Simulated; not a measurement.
## Starting-point dependence of the GW gap of GaS (P6_3/mmc)

Aim: G0W0 for GaS (P6_3/mmc) on several starting functionals, at one mesh, band count and screening cutoff.

Main program and level: unnamed code; G0W0 on several functionals, plane waves, PAW.

In doubt: masses and optical values from hybrid runs of this build are listed as unsure (step 5), which bears on the screening that GW takes from such a start.

### Step 1. The structure

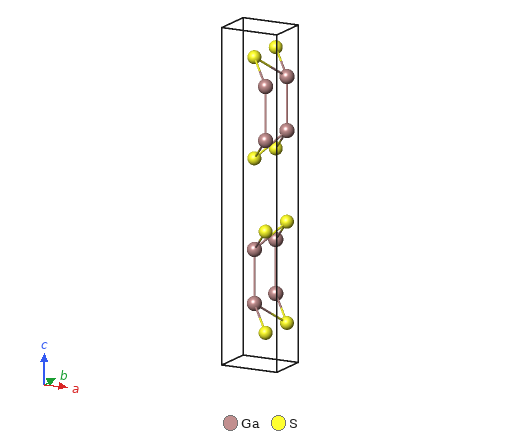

Start, viewed slightly off an axis; gallium pink, sulfur yellow. 1×2×1 cells are drawn.

The cell and positions come from the Crystallography Open Database and are kept as given unless a step says otherwise.

### Step 2. G0W0 on LDA

G0W0 replaces the xc potential by the self-energy, built once from these orbitals. Only a window of levels is corrected, while the sums run over the empty bands that the input names. This step takes PAW set soft_1 files.

This step: G0W0 on LDA, plane waves, PAW; PAW set soft_1.

Contents of input.yaml:

```yaml
crystal:
  lattice:
    - [3.585, 0.0, 0.0]
    - [-1.7925, 3.1047010726, 0.0]
    - [0.0, 0.0, 15.5]
  atoms:
    - { symbol: Ga, position: [0.3333333333, 0.6666666667, 0.17] }
    - { symbol: Ga, position: [0.6666666667, 0.3333333333, 0.67] }
    - { symbol: Ga, position: [0.3333333333, 0.6666666667, 0.33] }
    - { symbol: Ga, position: [0.6666666667, 0.3333333333, 0.83] }
    - { symbol: S, position: [0.3333333333, 0.6666666667, 0.6] }
    - { symbol: S, position: [0.6666666667, 0.3333333333, 0.1] }
    - { symbol: S, position: [0.3333333333, 0.6666666667, 0.9] }
    - { symbol: S, position: [0.6666666667, 0.3333333333, 0.4] }
kpoints:
  mp_grid: { grid: [6, 6, 2] }
hamiltonian:
  xc: lda
  pseudopotentials: { kind: paw, paw: { folder: soft_1 }, xc_functional: pbe }
scf:
  occupations: { method: fixed }
gw:
  n_empty_bands: 391
  ecut_chi: 100
  qp_bands: [v2, c2]
  qp_kpoints: band_edges
  screening: { model: contour_deformation }
```

Command:

```bash
$ dft run input.yaml --threads 2 --pin off --max-ram 73728MiB --backend cuda --events-out ev --progress --plain --runs-dir out --devices 1 --max-vram 13GiB
```

Numbers of over 12 decimals in the logs are rounded to 6 here.

What it wrote:

```text
GPUs: using 1 of 1 available (devices: 1).
Engine: dft, x86_64-unknown-linux-gnu
Pseudopotentials: kind: paw
Pseudopotential: Ga, paw, valence charge 13, recommended cutoff 420 eV (normal), soft_1/Ga.paw
Pseudopotential: S, paw, valence charge 6, recommended cutoff 420 eV (normal), soft_1/S.paw
Functional definition: SPW92
  exchange = slater_x
  correlation = pw_c
device memory: the entry about to start is reckoned to put 1.8 GiB on a device that reports 52.4 GiB free (of which the cap on the GPU budget leaves the run 13.0 GiB)
GPU FFT provider: cuFFT
GPU libraries: cuBLAS 13.8.2, cuFFT 12.4.0, cuSOLVER 12.3.4
Crystal: 8 atoms, lattice volume = 172.520 Å³
Basis set: ecut = 420 eV, 3333 PW (Γ)
Bands: 46, of which v1, the nominal top of the filled ones, is band 38 counted from 1 (37 counted from 0)
Symmetry: 24 space group operations
Space group: P63/mmc (ITA 194), of the structure as read, at distance tolerance 5.6e-5 Å
k-points: 14 of 72
Non-local potential: Ga, projectors of the file, l = 0: 2, l = 1: 2, l = 2: 3, l = 3: 1
Non-local potential: S, projectors of the file, l = 0: 2, l = 1: 2, l = 2: 1
PAW form: soft (Blöchl's): semilocal exchange-correlation on the pseudo side does not see the compensation charge
PAW frozen core: Ga, regenerated for the run's functional, and the local potential with it (the file was generated under x = pbe(κ = 0.804, μ = 0.219515), c = pbe(β = 0.066725))
PAW frozen core: S, regenerated for the run's functional, and the local potential with it (the file was generated under x = pbe(κ = 0.804, μ = 0.219515), c = pbe(β = 0.066725))
PAW one-centre angular grid: Ga, 590 points (default); XC on 64 Gauss nodes
PAW one-centre angular grid: S, 110 points (default); XC on 64 Gauss nodes
Initial density: superposition of atomic densities (chi_scale 0.1, normalization cell, long waves kept (reshape's long-wave potential 0.58 eV rms))
Initial wavefunctions: pseudopotential atomic-orbital guess
GPU buffer pool allocated for 62208 grid points (all kernels)
GPU transforms: local potential and band sums: pruned to the plane-wave sphere, on 24×24×108
Functional: x = slater, c = lda
SCF iter   1: F=—  HF=-18313.675684 eV  |F-HF|=—  |Δ(HF+E_count)|=         —  Δρ=4.93e-2  dr2=1.10e1  ethr=3.10e-3  ⟨swp⟩=4.8  Hψ=2222  notcnv=0  defer=78
preconditioner: auto → Resta (q_TF=auto, 2.380 Å⁻¹)  ε∞=3.8  [insulator: Δε(μ)=1.164 eV  Ē_g=14.653 eV  n_scr=52 (ndim 8)  ℏωp=24.6 eV  f_vac=0.013  ε∞_Penn≈3.8]
SCF iter   2: F=—  HF=-18311.549094 eV  |F-HF|=—  |Δ(HF+E_count)|=    2.13e0  Δρ=2.23e-2  dr2=9.07e-1  ethr=3.10e-3  ⟨swp⟩=4.0  Hψ=1535  notcnv=0  defer=65
SCF iter   3: F=—  HF=-18311.228939 eV  |F-HF|=—  |Δ(HF+E_count)|=   3.20e-1  Δρ=9.81e-3  dr2=1.66e-1  ethr=1.19e-3  ⟨swp⟩=3.5  Hψ=1237  notcnv=0  defer=80
SCF iter   4: F=—  HF=-18311.182973 eV  |F-HF|=—  |Δ(HF+E_count)|=   4.60e-2  Δρ=2.83e-3  dr2=1.13e-2  ethr=2.19e-4  ⟨swp⟩=3.0  Hψ=1181  notcnv=0  defer=84
SCF iter   5: F=—  HF=-18311.178308 eV  |F-HF|=—  |Δ(HF+E_count)|=   4.66e-3  Δρ=1.05e-3  dr2=2.29e-3  ethr=1.49e-5  ⟨swp⟩=2.0  Hψ=1160  notcnv=0  defer=84
SCF iter   6: F=—  HF=-18311.178721 eV  |F-HF|=—  |Δ(HF+E_count)|=   4.12e-4  Δρ=2.92e-4  dr2=1.59e-4  ethr=3.02e-6  ⟨swp⟩=2.0  Hψ=1116  notcnv=0  defer=84
SCF iter   7: F=—  HF=-18311.178773 eV  |F-HF|=—  |Δ(HF+E_count)|=   5.18e-5  Δρ=5.19e-5  dr2=5.11e-6  ethr=2.09e-7  ⟨swp⟩=2.3  Hψ=748  notcnv=0  defer=73
SCF iter   8: F=—  HF=-18311.178778 eV  |F-HF|=—  |Δ(HF+E_count)|=   4.93e-6  Δρ=1.14e-5  dr2=2.31e-7  ethr=6.73e-9  ⟨swp⟩=2.1  Hψ=852  notcnv=0  defer=58
SCF iter   9: F=-18311.178778 eV  HF=-18311.178778 eV  |F-HF|=4.24e-9  |Δ(HF+E_count)|=   1.95e-7  Δρ=2.47e-6  dr2=9.18e-9  ethr=1.32e-10  ⟨swp⟩=11.6  Hψ=2766  notcnv=0
SCF 1 converged in 9 iterations: F = -18311.178778 eV  dr2 = 9.18e-9
  greatest PAW one-centre occupation: 0.995 electrons in one spin orbital (limit 2), on the Ga atom at site 3 (counted from 0), in its partial waves of l = 2
device memory: the entry about to start is reckoned to put 2.2 GiB (of the 2.2 GiB reckoned in all, the device holds 0.1 GiB already) on a device that reports 53.0 GiB free (of which the cap on the GPU budget leaves the run 13.0 GiB)
NSCF: frozen V_eff on 14 k-points
the band table was solved once the SCF had ended and its energy, with any forces and stress, was formed, with the checks that follow a solve (2537 applications of the Hamiltonian). They found nothing against the state; the energy, forces and stress were not computed again (output.eigenvalues in the input reference)
device memory: the entry about to start is reckoned to put 3.4 GiB on a device that reports 52.9 GiB free (of which the cap on the GPU budget leaves the run 13.0 GiB)
NSCF: frozen V_eff on 14 k-points
G₀W₀ screening: q 1/14
[... further progress lines ...]
SCF converged after 9 iterations
Free energy (F): -18311.178778 eV
Harris-Foulkes:  -18311.178778 eV  (|F-HF|=4.24e-9)
Internal energy: -18311.178778 eV  (E = F + TS)
E sigma→0 (E₀):  -18311.178778 eV
Fermi energy:    6.098778 eV
--- Per-component energies (eV) ---
  E_band       = -341.478092
  E_kinetic    = 869.917330
  E_local      = -7941.408726  (includes V_loc(G=0)·N_el)
  E_nonlocal   = -223.208775
  E_hartree    = 4594.210456
  E_xc         = -603.386701
  E_vxc        = -555.304183  (∫ρ·V_xc dr)
  E_paw        = -9969.055409  (= ΣΔE_a)
  E_vpaw       = -1679.898143  (= ΣTr[D̂ρ^β])
  E_aug_tail   = -0.000885  (compensation charges beyond the density's cutoff)
  E_ewald      = -5045.772784
  E_core_change = 7.526716  (= ΣΔE_core)
  E_smearing   = -0.000000  (= −TS)
  E_closure    = -0.000000  (closes the sum)
  Σ components = -18311.178778   (vs F -18311.178778, Δ=0.00e0)
--- Band table (eV; the first three rows and the last of 14) ---
  k-point 0: bands = [... 34 lower, 4.5788, 4.6740, 4.6740, 6.0988, 7.5002, 8.2526, 8.7273, 8.9400, ... 4 higher]
  k-point 1: bands = [... 34 lower, 4.6432, 4.6432, 5.3171, 5.3171, 7.9858, 7.9858, 8.8146, 8.8146, ... 4 higher]
  k-point 2: bands = [... 34 lower, 4.1903, 4.3292, 4.9752, 5.8808, 8.6437, 8.9374, 9.0274, 9.3196, ... 4 higher]
  k-point 13: bands = [... 34 lower, 3.5139, 3.5139, 4.2361, 4.2361, 7.9782, 7.9782, 8.9914, 8.9914, ... 4 higher]
--- G₀W₀: contour deformation, 6 samples at zero and on the imaginary axis and 1 off it, 72 q-points, 391 empty bands' worth ---
  eigenvalues of the whole cell's RPA ε∞ on this k-mesh (on a slab, of 1 + 4πα/V) = 5.8731, 7.2756, 7.2756; static W/v taken at q = 0 is 0.140798
  bands read: the sum over 429 bands ends inside a degenerate multiplet in 7 slots, whose members it reads at an even weight; the widest, k=1: bands 429 to 432 (counted from 1) at 1/4 each
  gw.qp_kpoints: band_edges: 11 of 14 stored k-points solved, in 1 pass; an edge of the gap read off the rows below is read off those points alone
    valence top: of the k-points left out ik 9 came nearest to being solved in a further pass, in band 37 (counted from 1, as in the quasiparticle table): it holds the edge there only if its correction is more favourable than any solved in that band by at least 0.823 eV; those differ by 0.091 eV
    conduction bottom: of the k-points left out ik 10 came nearest to being solved in a further pass, in band 39 (counted from 1, as in the quasiparticle table): it holds the edge there only if its correction is more favourable than any solved in that band by at least 0.719 eV; those differ by 0.437 eV
    ik  band        ε_KS         Σx   Σc(E_QP)       V_xc       Z   E_QP_lin       E_QP  E_QP is
     0    37      4.6740   -19.2260     2.0064   -16.7856  0.7554     4.2374     4.2401  root
     0    38      6.0988   -17.4902     1.3645   -15.7230  0.7626     5.6944     5.6960  root
     0    39      7.5002   -10.5746    -3.8227   -15.2164  0.7872     8.3262     8.3193  root
     0    40      8.2526   -10.6518    -4.0255   -15.4987  0.7770     9.0832     9.0740  root
     1    37      5.3171   -16.6188     1.3893   -14.8459  0.7611     4.9314     4.9334  root
     1    38      5.3171   -16.6188     1.3893   -14.8459  0.7611     4.9314     4.9334  root
     1    39      7.9858   -10.9948    -3.8097   -15.5874  0.7795     8.7763     8.7688  root
     1    40      7.9858   -10.9948    -3.8097   -15.5874  0.7795     8.7763     8.7688  root
     2    37      4.9752   -16.3054     1.6376   -14.1956  0.7599     4.4995     4.5030  root
     2    38      5.8808   -17.4077     1.4519   -15.5391  0.7621     5.4621     5.4641  root
     2    39      8.6437   -10.8806    -4.0568   -15.7871  0.7741     9.5034     9.4935  root
     2    40      8.9374   -10.8084    -4.1992   -15.8810  0.7684     9.8230     9.8107  root
     3    37      5.4943   -17.0431     1.5363   -15.0710  0.7611     5.0560     5.0585  root
     3    38      5.4943   -17.0431     1.5363   -15.0710  0.7611     5.0560     5.0585  root
     3    39      8.7763   -10.6527    -4.1011   -15.5968  0.7728     9.6296     9.6193  root
     3    40      8.7763   -10.6527    -4.1011   -15.5968  0.7728     9.6296     9.6193  root
     4    37      4.8682   -16.4709     1.6124   -14.4169  0.7590     4.4237     4.4266  root
     4    38      4.9691   -16.6832     1.5945   -14.6300  0.7611     4.5074     4.5104  root
     4    39      7.7547    -7.5268    -3.7530   -11.8171  0.7943     8.2954     8.2920  root
     4    40      8.1698    -9.6046    -3.9237   -14.3389  0.7828     8.9886     8.9804  root
     5    37      4.9337   -16.6333     1.6115   -14.5735  0.7597     4.4825     4.4855  root
     5    38      4.9337   -16.6333     1.6115   -14.5735  0.7597     4.4825     4.4855  root
     5    39      8.0033    -7.9395    -3.7992   -12.3049  0.7901     8.5735     8.5696  root
     5    40      8.0033    -7.9395    -3.7992   -12.3049  0.7901     8.5735     8.5696  root
[...]
12    37      4.1012   -16.0019     1.6357   -13.9012  0.7618     3.6328     3.6362  root
    12    38      4.1012   -16.0019     1.6357   -13.9012  0.7618     3.6328     3.6362  root
    12    39      7.7359    -6.9175    -3.5600   -10.8904  0.7932     8.1508     8.1488  root
    12    40      8.3029    -7.7263    -3.7016   -11.8619  0.7841     8.7396     8.7370  root
    13    37      4.2361   -16.6978     1.8075   -14.4155  0.7565     3.7577     3.7612  root
    13    38      4.2361   -16.6978     1.8075   -14.4155  0.7565     3.7577     3.7612  root
    13    39      7.9782    -7.2011    -3.6201   -11.2438  0.7899     8.4029     8.4007  root
    13    40      7.9782    -7.2011    -3.6201   -11.2438  0.7899     8.4029     8.4007  root
```

It took 47 s on 1 × NVIDIA H100 80GB HBM3 (shared by 6 runs) with 2 threads of AMD EPYC 7R13 (Zen 3), shared host; peak memory 1.8 GiB.

The column dr2 measures how far the density is from self-consistency, as an energy; F and HF (Harris–Foulkes) agree once it is small.

Numbers from this step:

| Item | Value |
| --- | --- |
| bands summed | 429 |
| RPA ε∞ on this mesh (eigenvalues) | 5.873, 7.276, 7.276 |
| plane waves in the screening matrix | 367 |
| q-points in the mesh | 72 |
| G0W0 gap on the mesh | 2.306 eV |
| k of the valence top | 0, 0, 0 |
| k of the conduction bottom | 0, -0.5, 0 |
| starting gap on the mesh | 1.401 eV |
| Z at the valence top | 0.7626 |
| Z at the conduction bottom | 0.7917 |
| least direct G0W0 gap on the computed points | 2.623 eV |

The gap on the mesh goes from 1.40 eV to 2.31 eV, a correction of +0.90 eV, though a band edge has moved to another state.

### Step 3. G0W0 on PBEsol

One-shot GW remembers its start. Another functional's orbitals and levels show by how much.

This step: G0W0 on PBEsol, plane waves, PAW; PAW set soft_1.

Edit input.yaml of step 2 so:

```diff
@@ -17,3 +17,3 @@
 hamiltonian:
-  xc: lda
+  xc: pbesol
   pseudopotentials: { kind: paw, paw: { folder: soft_1 }, xc_functional: pbe }
```

What it wrote:

```text
GPUs: using 1 of 1 available (devices: 1).
[...]
GPU FFT provider: cuFFT
GPU libraries: cuBLAS 13.8.2, cuFFT 12.4.0, cuSOLVER 12.3.4
Crystal: 8 atoms, lattice volume = 172.520 Å³
Basis set: ecut = 420 eV, 3333 PW (Γ)
Bands: 46, of which v1, the nominal top of the filled ones, is band 38 counted from 1 (37 counted from 0)
Symmetry: 24 space group operations
[...]
k-points: 14 of 72
[...]
GPU buffer pool allocated for 62208 grid points (all kernels)
[...]
SCF iter   1: F=—  HF=-18519.952253 eV  |F-HF|=—  |Δ(HF+E_count)|=         —  Δρ=5.03e-2  dr2=1.06e1  ethr=3.10e-3  ⟨swp⟩=4.8  Hψ=2223  notcnv=0  defer=78
[...]
SCF iter   9: F=-18517.630374 eV  HF=-18517.630374 eV  |F-HF|=4.31e-8  |Δ(HF+E_count)|=   1.03e-6  Δρ=3.30e-6  dr2=2.25e-8  ethr=1.32e-10  ⟨swp⟩=12.0  Hψ=3009  notcnv=0
SCF 1 converged in 9 iterations: F = -18517.630374 eV  dr2 = 2.25e-8
[...]
NSCF: frozen V_eff on 14 k-points
[...]
G₀W₀ screening: q 1/14
[... further progress lines ...]
SCF converged after 9 iterations
Free energy (F): -18517.630374 eV
[...]
Internal energy: -18517.630374 eV  (E = F + TS)
E sigma→0 (E₀):  -18517.630374 eV
Fermi energy:    6.261543 eV
[...]
--- Band table (eV; the first three rows and the last of 14) ---
  k-point 0: bands = [... 34 lower, 4.7652, 4.8328, 4.8328, 6.2615, 7.7979, 8.5154, 8.9743, 9.1883, ... 4 higher]
  k-point 1: bands = [... 34 lower, 4.8023, 4.8023, 5.5075, 5.5075, 8.2568, 8.2568, 9.0621, 9.0621, ... 4 higher]
  k-point 2: bands = [... 34 lower, 4.3512, 4.4888, 5.1579, 6.0466, 8.9190, 9.2007, 9.2545, 9.5399, ... 4 higher]
  k-point 13: bands = [... 34 lower, 3.6879, 3.6879, 4.4128, 4.4128, 8.1568, 8.1568, 9.2592, 9.2592, ... 4 higher]
[...]
0    37      4.8328   -19.2253     2.0562   -16.6003  0.7573     4.2595     4.2640  root
     0    38      6.2615   -17.4785     1.4255   -15.5103  0.7642     5.7158     5.7189  root
     0    39      7.7979   -10.4502    -3.8001   -14.8564  0.7887     8.4075     8.4039  root
     0    40      8.5154   -10.5215    -3.9896   -15.1487  0.7791     9.1581     9.1530  root
     1    37      5.5075   -16.6485     1.4651   -14.6362  0.7627     4.9561     4.9603  root
     1    38      5.5075   -16.6485     1.4651   -14.6362  0.7627     4.9561     4.9603  root
     1    39      8.2568   -10.8364    -3.7962   -15.2290  0.7815     8.8572     8.8532  root
     1    40      8.2568   -10.8364    -3.7962   -15.2290  0.7815     8.8572     8.8532  root
[...]
13    37      4.4128   -16.6151     1.8361   -14.1499  0.7589     3.7775     3.7837  root
    13    38      4.4128   -16.6151     1.8361   -14.1499  0.7589     3.7775     3.7837  root
    13    39      8.1568    -7.2119    -3.5642   -11.0661  0.7912     8.4477     8.4468  root
    13    40      8.1568    -7.2119    -3.5642   -11.0661  0.7912     8.4477     8.4468  root
```

Wall time 41 s (1 × NVIDIA H100 80GB HBM3 (shared by 6 runs) with 2 threads); peak memory 1.8 GiB; 59 s of CPU time.

This step gave:

| Property | Result |
| --- | --- |
| bands summed | 429 |
| RPA ε∞ on this mesh (eigenvalues) | 5.574, 7.101, 7.101 |
| plane waves in the screening matrix | 367 |
| q-points in the mesh | 72 |
| G0W0 gap on the mesh | 2.330 eV |
| k of the valence top | 0, 0, 0 |
| k of the conduction bottom | 0, -0.5, 0 |
| starting gap on the mesh | 1.462 eV |
| Z at the valence top | 0.7642 |
| Z at the conduction bottom | 0.7930 |
| least direct G0W0 gap on the computed points | 2.685 eV |

Against the run with 6×6×2 mesh, 391 empty bands, screening to 100 eV, PAW set soft_1 files on LDA, the gap moves by +0.02 eV, while the start moved by +0.06 eV.

### Step 4. G0W0 on PBE

This step: G0W0 on PBE, plane waves, PAW; PAW set soft_1.

Edit input.yaml of step 3 so:

```diff
@@ -17,4 +17,4 @@
 hamiltonian:
-  xc: pbesol
-  pseudopotentials: { kind: paw, paw: { folder: soft_1 }, xc_functional: pbe }
+  xc: pbe
+  pseudopotentials: { kind: paw, paw: { folder: soft_1 } }
 scf:
```

What it wrote:

```text
GPUs: using 1 of 1 available (devices: 1).
[...]
GPU FFT provider: cuFFT
GPU libraries: cuBLAS 13.8.2, cuFFT 12.4.0, cuSOLVER 12.3.4
Crystal: 8 atoms, lattice volume = 172.520 Å³
Basis set: ecut = 420 eV, 3333 PW (Γ)
Bands: 46, of which v1, the nominal top of the filled ones, is band 38 counted from 1 (37 counted from 0)
Symmetry: 24 space group operations
[...]
k-points: 14 of 72
[...]
1    40      8.4352   -10.8170    -3.7898   -15.1428  0.7831     8.9743     8.9712  root
[...]
13    37      4.5164   -16.6470     1.8567   -14.0949  0.7606     3.8134     3.8210  root
    13    38      4.5164   -16.6470     1.8567   -14.0949  0.7606     3.8134     3.8210  root
    13    39      8.3502    -7.2154    -3.5318   -10.9153  0.7925     8.5187     8.5184  root
    13    40      8.3502    -7.2154    -3.5318   -10.9153  0.7925     8.5187     8.5184  root
[key lines of the parts left out:]
SCF converged after 9 iterations
Free energy (F): -18745.475861 eV
Fermi energy:    6.350155 eV
```

Elapsed: 55 s, on 1 × NVIDIA H100 80GB HBM3 (shared by 6 runs) with 2 threads; peak memory 1.8 GiB.

This step gave:

| Item | Value |
| --- | --- |
| bands summed | 429 |
| RPA ε∞ on this mesh (eigenvalues) | 5.325, 6.824, 6.824 |
| plane waves in the screening matrix | 367 |
| G0W0 gap on the mesh | 2.348 eV |
| k of the valence top | 0, 0, 0 |
| k of the conduction bottom | 0, -0.5, 0 |
| starting gap on the mesh | 1.576 eV |
| least direct G0W0 gap on the computed points | 2.738 eV |

Against the run with 6×6×2 mesh, 391 empty bands, screening to 100 eV, PAW set soft_1 files on PBEsol, the gap moves by +0.017 eV, while the start moved by +0.11 eV.

### Step 5. G0W0 on HSE06

This step: G0W0 on HSE06, plane waves, PAW; PAW set soft_1.

Edit input.yaml of step 4 so:

```diff
@@ -17,3 +17,3 @@
 hamiltonian:
-  xc: pbe
+  xc: hse06
   pseudopotentials: { kind: paw, paw: { folder: soft_1 } }
```

What it wrote:

```text
GPUs: using 1 of 1 available (devices: 1).
[...]
davidson cushion auto → on  (no smearing: the cushion is to keep the highest requested band from converging to the state above it; pin scf.eigensolver.cushion to override)
[...]
GPU FFT provider: cuFFT
GPU libraries: cuBLAS 13.8.2, cuFFT 12.4.0, cuSOLVER 12.3.4
Crystal: 8 atoms, lattice volume = 172.520 Å³
Basis set: ecut = 420 eV, 3333 PW (Γ)
[...]
1    39      8.9121   -10.2624    -3.7703   -14.3648  0.8093     9.2450     9.2441  root
     1    40      8.9121   -10.2624    -3.7703   -14.3648  0.8093     9.2450     9.2441  root
[...]
13    37      3.8959   -16.4296     1.6350   -14.4512  0.7910     3.5513     3.5526  root
    13    38      3.8959   -16.4296     1.6350   -14.4512  0.7910     3.5513     3.5526  root
    13    39      8.5337    -6.8208    -3.4206   -10.3487  0.8170     8.6411     8.6410  root
    13    40      8.5337    -6.8208    -3.4206   -10.3487  0.8170     8.6411     8.6410  root
[key lines of the parts left out:]
Free energy (F): -18749.849589 eV
Fermi energy:    5.849727 eV
```

The job ended after 91 s (1 × NVIDIA H100 80GB HBM3 (shared by 6 runs) with 2 threads; peak memory 2.4 GiB).

Numbers from this step:

- bands summed: 429
- RPA ε∞ on this mesh (eigenvalues): 4.340, 5.447, 5.447
- plane waves in the screening matrix: 367
- G0W0 gap on the mesh: 2.685 eV
- k of the valence top: 0, 0, 0
- k of the conduction bottom: 0, -0.5, 0
- starting gap on the mesh: 2.276 eV
- least direct G0W0 gap on the computed points: 3.213 eV

Against the run with 6×6×2 mesh, 391 empty bands, screening to 100 eV, PAW set soft_1 files on PBE, the gap moves by +0.34 eV, while the start moved by +0.70 eV.

(Continued in part 2 of 2.)

[Paths, hosts, dates, memory and timing lines, banners, echoed tables and standing remarks are left out of the program output.]

[Logs are printed without paths, hosts, clocks, repeated set-up lines and the standing remarks that a program may print on its own settings, such as how far it seeks lower states.]

[Runs of the session that timed out or met a known fault of the program may be left out.]

[Cells called generated may have been cut or substituted from an entry of the Crystallography Open Database or the Materials Project.]

[Hosts, paths, dates, database ids (printed as entryN), source tags and the programs' standing remarks are cut or masked in the printed files.]
